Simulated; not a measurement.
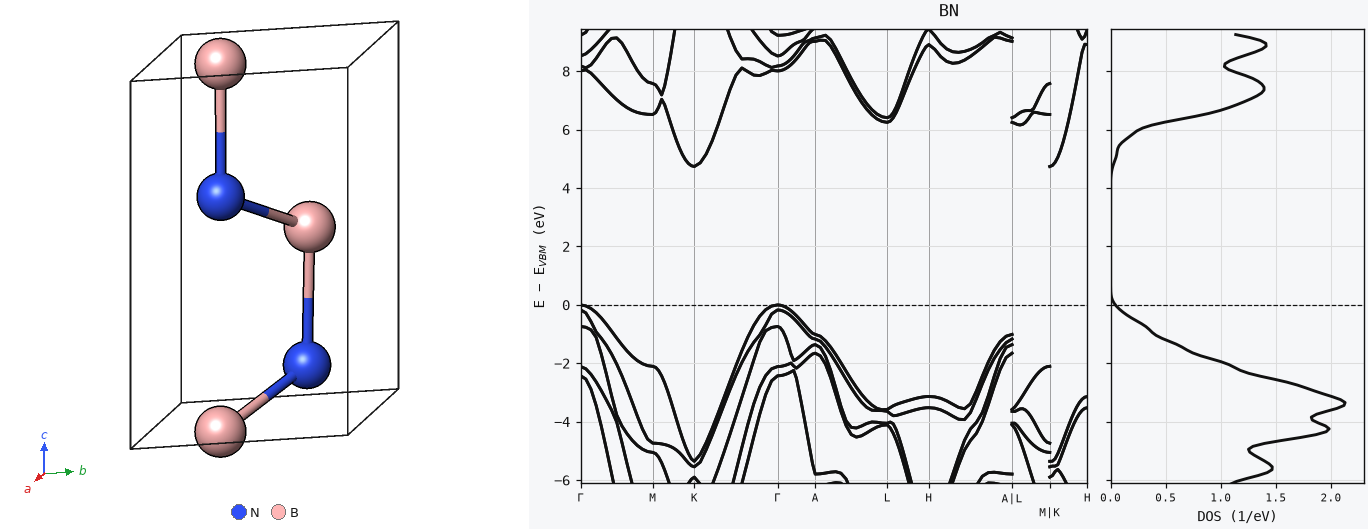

Band structure and density of states, beside the structure. Energies are counted from the top of the valence band. The DOS curve is built from the levels of the k mesh with Gaussians 0.55 eV wide, which also blur the band edges; ripples of that width can come from the mesh.

System: BN, space group P1 (No. 1), 4 atoms in the cell, atoms moved at random, drawn with an rms of 0.05 Å.

```xyz
4
Lattice="2.5539 0.0000 0.0000 -1.2770 2.2118 0.0000 0.0000 0.0000 4.2269" Properties=species:S:1:pos:R:3 pbc="T T T"
N    -0.0162    1.5038    0.5014
N     1.2821    0.7209    2.6736
B    -0.0015    1.4490    2.0978
B     1.2847    0.7396    4.1961
```

Method: BPBE with D3(BJ)+ATM dispersion, built-in PAW, non-collinear spin, ferrimagnetic start whose moments vanish, no spin-orbit coupling, 12×12×6 k mesh, 420 eV cutoff, Fermi-Dirac smearing of 0.05 eV.

> Read off the fundamental gap and say whether it is direct.

An insulator. The gap along this path is 4.74 eV and indirect, from the valence-band top at Γ to the conduction-band bottom at K; the smallest direct gap is 8.01 eV, at Γ.

> How much do the top valence band and the lowest conduction band disperse along the path?

The top valence band spans 5.4 eV and the lowest conduction band 4.4 eV.

> What are the direct gaps at Γ, L and A?

The direct gaps are 8.01 eV at Γ, 9.83 eV at L and 10.03 eV at A.

The potentials were made for another functional. LDA, GGA and most meta-GGA functionals understate gaps. The cell is at −9 GPa in this functional. The cell comes from a database of computed structures, and whether it is the stable form of this composition wasn't checked. In reduced coordinates of the cell that was run, M is (0.5, 0, 0), K is (0.333, 0.333, 0), A is (0, 0, 0.5), L is (0.5, 0, 0.5) and H is (0.333, 0.333, 0.5).

Time and hardware: the run behind this (4 atoms in its input) took 25 s on 2 threads of Intel Xeon 6975P-C (Granite Rapids). The host was shared, and the program was a development build.
